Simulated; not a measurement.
# C3H7GaO: single points with varied inputs, part 2 of 2

Gaussian basis; the settings change from run to run.

## Step 7: wB97X/cc-pVTZ-DK

This run has a grid of angular degree 47, high accuracy, the search for lower states set to light.

The input, in.yaml:

```yaml
crystal:
  periodic: [false, false, false]
  atoms:
    - {symbol: C, position_ang: [0.919145, 0.547710, 1.588952]}
    - {symbol: C, position_ang: [0.483649, 0.298845, 0.360265]}
    - {symbol: O, position_ang: [1.065053, -0.666456, -0.455645]}
    - {symbol: C, position_ang: [-0.689700, 0.824346, -0.368764]}
    - {symbol: Ga, position_ang: [-1.164032, -0.902822, -1.277950]}
    - {symbol: H, position_ang: [0.438145, 1.306339, 2.188949]}
    - {symbol: H, position_ang: [1.752526, 0.008411, 2.025565]}
    - {symbol: H, position_ang: [1.766189, -1.137881, 0.006757]}
    - {symbol: H, position_ang: [-1.416185, 1.285960, 0.296056]}
    - {symbol: H, position_ang: [-0.386722, 1.543805, -1.134451]}
    - {symbol: H, position_ang: [-1.720651, -2.075761, -0.391738]}
    - {symbol: H, position_ang: [-1.047408, -1.032507, -2.837987]}
basis:
  gaussian: {orbitals: cc-pVTZ-DK, final_grid: {core_spheres: 20, valence_spheres: 16, degree: 47}}
hamiltonian: {xc: {name: wB97X}}
accuracy: high
scf: {lower_state_search: light}
output: {forces: true}
```

Run with:

```
dft run in.yaml --threads 4 --pin off --events-out ev --progress --plain --max-ram 10444MiB
```

What it wrote (excerpt; [...] marks lines left out):

```text
Functional definition: wB97X
  name "wB97X"
  cite "Chai & Head-Gordon, J. Chem. Phys. 128, 084106 (2008) doi:10.1063/1.2834918"
  cite "Becke, J. Chem. Phys. 107, 8554 (1997) doi:10.1063/1.475007"
[...]
  # The coefficients of nought are those of the uniform gas.
[...]
      + exact_x_lr(omega)
[...]
      + integral(e_c_pw_opposite_spin*poly(b97_u_opposite, 1, cos1, cos2, cos3, cos4))
4657 factors; integrals over basis functions are off by at most 5.4e-9 eV
544 factors; integrals over basis functions are off by at most 2.7e-9 eV
[...]
mean field -58171.99821292 eV, -2137.7815039284 hartree, gradient 5.0e-8 eV, S^2 0.000000; 0 other end points of the search recorded, 0 dependent functions left out
[...]
reference -58171.99820888 eV, -2137.7815037797 hartree; 32, 32 occupied and 229, 229 virtual orbitals, 4657 factors
Total energy: -58171.99820888 eV, -2137.7815037797 hartree
[...]
Atom 2 at     1.065053    -0.666456    -0.455645 Å, force     0.189035    -0.164684     0.033907 eV/Å
Atom 3 at    -0.689700     0.824346    -0.368764 Å, force    -0.233386    -0.034440    -0.235770 eV/Å
Atom 4 at    -1.164032    -0.902822    -1.277950 Å, force    -0.088606    -0.017043    -0.045825 eV/Å
Atom 5 at     0.438145     1.306339     2.188949 Å, force     0.010281    -0.039728    -0.034832 eV/Å
Atom 6 at     1.752526     0.008411     2.025565 Å, force    -0.033830     0.025957    -0.040913 eV/Å
Atom 7 at     1.766189    -1.137881     0.006757 Å, force    -0.090501     0.064096    -0.067852 eV/Å
Atom 8 at    -1.416185     1.285960     0.296056 Å, force     0.039616    -0.037417    -0.035627 eV/Å
Atom 9 at    -0.386722     1.543805    -1.134451 Å, force    -0.003919    -0.044007     0.084199 eV/Å
Atom 10 at    -1.720651    -2.075761    -0.391738 Å, force     0.091861     0.177753    -0.140794 eV/Å
Atom 11 at    -1.047408    -1.032507    -2.837987 Å, force    -0.015109     0.013640     0.257038 eV/Å
Dipole moment:     0.241109     0.051657     0.207926 e Å
```

Wall time 18 s (4 threads of Intel Xeon Platinum 8488C, shared host); peak memory 2.5 GiB.

Largest force 0.359 eV/Å, dipole 1.55 D.

## Step 8: RPA/pcseg-2

Edit in.yaml of step 7 so:

```diff
@@ -16,6 +16,4 @@
 basis:
-  gaussian: {orbitals: cc-pVTZ-DK, final_grid: {core_spheres: 20, valence_spheres: 16, degree: 47}}
-hamiltonian: {xc: {name: wB97X}}
-accuracy: high
-scf: {lower_state_search: light}
-output: {forces: true}
+  gaussian: {orbitals: pcseg-2}
+hamiltonian: {xc: {name: HF}}
+correlation: {method: rpa}
```

The command is unchanged.

What it wrote:

```text
Functional definition: HF
  name "HF"
  cite "Fock, Z. Phys. 61, 126 (1930) doi:10.1007/BF01340294"
  parent pbe
  exchange = exact_x
  correlation = 0
1552 factors; integrals over basis functions are off by at most 1.0e-3 eV
mean field evaluation 1: about -57570.0758 eV, gradient 4.0e1 eV
mean field evaluation 2: about -57570.2974 eV, gradient 4.1e1 eV
mean field evaluation 4: about -57574.4963 eV, gradient 4.3e0 eV
mean field evaluation 8: about -57574.5638 eV, gradient 3.4e-1 eV
mean field -57574.56443961 eV, -2115.8262177142 hartree, gradient 4.0e-6 eV, S^2 0.000000; 0 other end points of the search recorded, 0 dependent functions left out
13 core orbitals not correlated: weight in the atoms' cores, before any rotation towards them, 1.000 or more for the frozen orbitals, at most 0.000 for the correlated occupied ones
reference -57574.56443961 eV, -2115.8262177142 hartree; 19, 19 occupied and 229, 229 virtual orbitals, 1552 factors
Total energy: -57603.27011486 eV, -2116.8811318221 hartree
```

It took 5 s on 4 threads of Intel Xeon Platinum 8488C, shared host; peak memory 0.71 GiB.

## Step 9: wB97/pcseg-2

Set apart from the defaults: atoms shaken by 0.15 Å, density fitting with def2-universal-jkfit, finite nuclei.

The input, in.yaml:

```yaml
crystal:
  periodic: [false, false, false]
  atoms:
    - {symbol: C, position_ang: [1.006452, 0.500704, 1.534787]}
    - {symbol: C, position_ang: [0.335688, 0.351231, 0.395485]}
    - {symbol: O, position_ang: [0.841396, -0.498265, -0.549813]}
    - {symbol: C, position_ang: [-0.596644, 0.801554, -0.197392]}
    - {symbol: Ga, position_ang: [-0.896852, -0.874530, -1.090772]}
    - {symbol: H, position_ang: [0.362446, 1.398360, 2.255364]}
    - {symbol: H, position_ang: [1.543623, -0.201996, 2.134183]}
    - {symbol: H, position_ang: [1.713140, -1.029608, -0.315077]}
    - {symbol: H, position_ang: [-1.487640, 1.344108, 0.355838]}
    - {symbol: H, position_ang: [-0.210278, 1.659541, -1.018903]}
    - {symbol: H, position_ang: [-1.958841, -1.880573, -0.579233]}
    - {symbol: H, position_ang: [-0.880838, -0.734377, -2.508790]}
basis:
  gaussian: {orbitals: pcseg-2, fitting: {mean_field: def2-universal-jkfit}, nuclear_model: gaussian}
hamiltonian: {xc: {name: wB97}}
```

Same command.

What it wrote (excerpt; [...] marks lines left out):

```text
Functional definition: wB97
  name "wB97"
  cite "Chai & Head-Gordon, J. Chem. Phys. 128, 084106 (2008) doi:10.1063/1.2834918"
  cite "Becke, J. Chem. Phys. 107, 8554 (1997) doi:10.1063/1.475007"
[...]
  # The coefficients of nought are those of the uniform gas.
[...]
      + integral(e_c_pw_opposite_spin*poly(b97_u_opposite, 1, cos1, cos2, cos3, cos4))
694 factors; integrals over basis functions are off by at most 1.2e0 eV
694 factors; integrals over basis functions are off by at most 2.5e-5 eV
[...]
mean field -57650.35405706 eV, -2118.6114347835 hartree, gradient 3.4e-5 eV, S^2 0.000000; 0 other end points of the search recorded, 0 dependent functions left out
reference -57650.35404193 eV, -2118.6114342276 hartree; 32, 32 occupied and 229, 229 virtual orbitals, 694 factors
Total energy: -57650.35404193 eV, -2118.6114342276 hartree
```

Run time: 4 s. Hardware: 4 threads of Intel Xeon Platinum 8488C, shared host; peak memory 0.78 GiB.

## Step 10: r2SCANh/def2-mTZVPP

Set apart from the defaults: atoms shaken by 0.03 Å, high accuracy.

The input, in.yaml:

```yaml
crystal:
  periodic: [false, false, false]
  atoms:
    - {symbol: C, position_ang: [0.939892, 0.572059, 1.650527]}
    - {symbol: C, position_ang: [0.447208, 0.292642, 0.343209]}
    - {symbol: O, position_ang: [1.079418, -0.663595, -0.481310]}
    - {symbol: C, position_ang: [-0.670840, 0.885784, -0.375021]}
    - {symbol: Ga, position_ang: [-1.123282, -0.878492, -1.257532]}
    - {symbol: H, position_ang: [0.397327, 1.357724, 2.164494]}
    - {symbol: H, position_ang: [1.707317, 0.031224, 2.021997]}
    - {symbol: H, position_ang: [1.770358, -1.087939, -0.037991]}
    - {symbol: H, position_ang: [-1.393837, 1.307408, 0.247366]}
    - {symbol: H, position_ang: [-0.429346, 1.555891, -1.141842]}
    - {symbol: H, position_ang: [-1.712811, -2.116511, -0.403369]}
    - {symbol: H, position_ang: [-0.978559, -1.041079, -2.860756]}
basis:
  gaussian: {orbitals: def2-mTZVPP}
hamiltonian: {xc: {name: r2SCANh}}
accuracy: high
```

Launched as before.

What it wrote (excerpt; [...] marks lines left out):

```text
Functional definition: r2SCANh
  name "r2SCANh"
  cite "Bursch, Neugebauer, Ehlert & Grimme, J. Chem. Phys. 156, 134105 (2022) doi:10.1063/5.0086040"
  cite "Furness, Kaplan, Ning, Perdew & Sun, J. Phys. Chem. Lett. 11, 8208 (2020) doi:10.1021/acs.jpclett.0c02405"
  cite "Furness, Kaplan, Ning, Perdew & Sun, J. Phys. Chem. Lett. 11, 9248 (2020) doi:10.1021/acs.jpclett.0c03077"
  parent r2scan
[...]
3277 factors; integrals over basis functions are off by at most 1.7e-8 eV
[...]
mean field -57646.60286987 eV, -2118.4735811969 hartree, gradient 4.1e-8 eV, S^2 0.000000; 0 other end points of the search recorded, 0 dependent functions left out
reference -57646.60287080 eV, -2118.4735812311 hartree; 32, 32 occupied and 120, 120 virtual orbitals, 3277 factors
Total energy: -57646.60287080 eV, -2118.4735812311 hartree
```

It took 5 s on 4 threads of Intel Xeon Platinum 8488C, shared host; peak memory 0.9 GiB.

## Step 11: All runs side by side

| level | charge | multiplicity | geometry | functions | energy (eV) | time |
| --- | --- | --- | --- | --- | --- | --- |
| HF/def2-SVPD | 0 | 1 | relaxed | 177 | -57974.148 | 0.7 s |
| BLYP/def2-TZVP | 0 | 1 | relaxed, point charge | 214 | -57651.069 | 2.1 s |
| CCSD(T)/cc-pVDZ | 0 | 1 | shaken | 118 | -57592.441 | 11 s |
| r2SCANh/STO-3G | 0 | 1 | relaxed | 45 | -56965.806 | 2.8 s |
| B2PLYP/6-31G* | 0 | 1 | shaken | 109 | -58041.012 | 7.5 s |
| wB97X/cc-pVTZ-DK | 0 | 1 | relaxed | 261 | -58171.998 | 18 s |
| RPA/pcseg-2 | 0 | 1 | relaxed | 261 | -57603.270 | 5 s |
| wB97/pcseg-2 | 0 | 1 | shaken | 261 | -57650.354 | 4 s |
| r2SCANh/def2-mTZVPP | 0 | 1 | shaken | 152 | -57646.603 | 5 s |

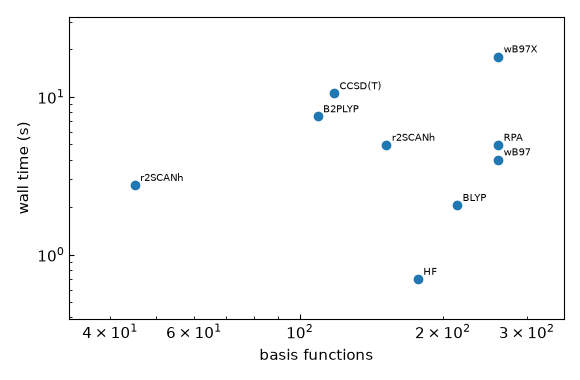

Wall time against the number of basis functions (shared host).

## Step 12: Summary of results

What follows sums up all 2 parts.

| quantity | value |
| --- | --- |
| runs | 9 |
| quickest | HF/def2-SVPD, 0.7 s |
| slowest | wB97X/cc-pVTZ-DK, 18 s |
| spread of total energies, same state and geometry | 1206.2 eV |
| dipole, same state and geometry | 1.55 to 2.58 D |

Run time spans a factor of 26, from HF/def2-SVPD to wB97X/cc-pVTZ-DK. The jobs differ in tasks and options as well as level. The totals spread over 1206 eV; they can't be compared across methods or bases. Some of these runs are scalar-relativistic and others not, which shifts the totals of all-electron atoms past neon by several eV an atom and more; core potentials, where a basis has them, take the core out of the total altogether. At the PBE0-D4/def2-TZVP geometry and in the same state, the sound runs without point charges leave forces up to 4.59 eV/Å (r2SCANh/STO-3G), against 7.4 eV/Å where the atoms were moved.
